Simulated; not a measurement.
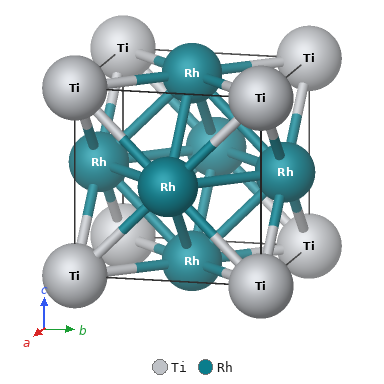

System: TiRh₃, space group Pm-3m (No. 221). The picture shows the conventional cell.

Input of the run:
```
crystal:
  lattice:
    - [3.7475701381, 0.0, 0.0]
    - [0.0, 3.7475701381, 0.0]
    - [0.0, 0.0, 3.7475701381]
  atoms:
    - { symbol: Ti, position: [0.0, 0.0, 0.0] }
    - { symbol: Rh, position: [0.0, 0.5, 0.5] }
    - { symbol: Rh, position: [0.5, 0.0, 0.5] }
    - { symbol: Rh, position: [0.5, 0.5, 0.0] }
basis:
  ecutwfc: 420
kpoints:
  mp_grid: { grid: [12, 12, 12] }
hamiltonian:
  xc: lda
scf:
  occupations: { method: fermi_dirac, width: 0.15 }
output:
  eigenvalues: true
phonons:
  method: dfpt
  eigenvectors: true
```

Run as:
```bash
dft run input.yaml --threads 1 --pin off --max-ram 3072MiB --backend cpu --events-out ev --progress --plain --runs-dir out
```

Calculation: harmonic phonon frequencies at the zone centre with atoms at rest in the given cell, without the long-range term of polar modes, the three translations left out, imaginary frequencies are negative; plane waves with PAW datasets, Γ-centred k mesh. Level: LDA, no spin polarisation.

| setting | value |
| --- | --- |
| wave cutoff | 420 eV |
| k mesh | 12×12×12 |
| occupations | Fermi–Dirac |
| smearing width | 0.15 eV |
| volume relative to the relaxed cell | 0.98 |
| phonon method | linear response |

Predict the zone-centre optical phonon frequencies (the three acoustic modes are left out).

No frequency is imaginary, so the structure is stable to these displacements (zone-boundary modes weren't tested here). The highest mode lies at 244.0 cm⁻¹. The optical modes lie at 181.6 (×3), 196.6 (×3), 244.0 (×3) cm⁻¹.

| frequency (cm⁻¹) |
| --- |
| 181.6 |
| 181.6 |
| 181.6 |
| 196.6 |
| 196.6 |
| 196.6 |
| 244.0 |
| 244.0 |
| 244.0 |

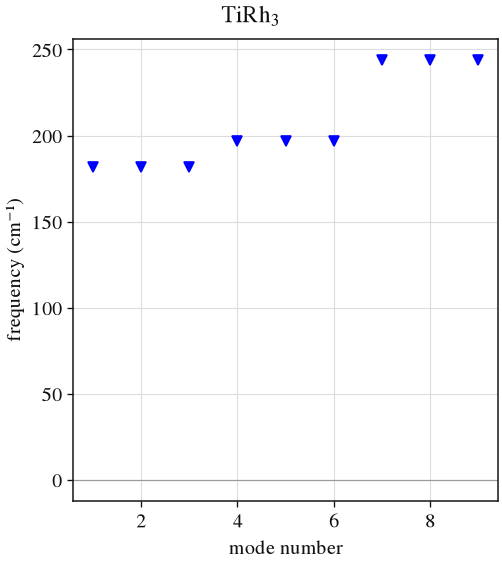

Keep in mind: metal sensitive to the k mesh.

Timing: the LDA phonon run behind this took 4.4 min of wall time on one thread of Arm Neoverse V2, with a peak memory of 2.1 GiB. The host was shared with other jobs. The program was a development build.
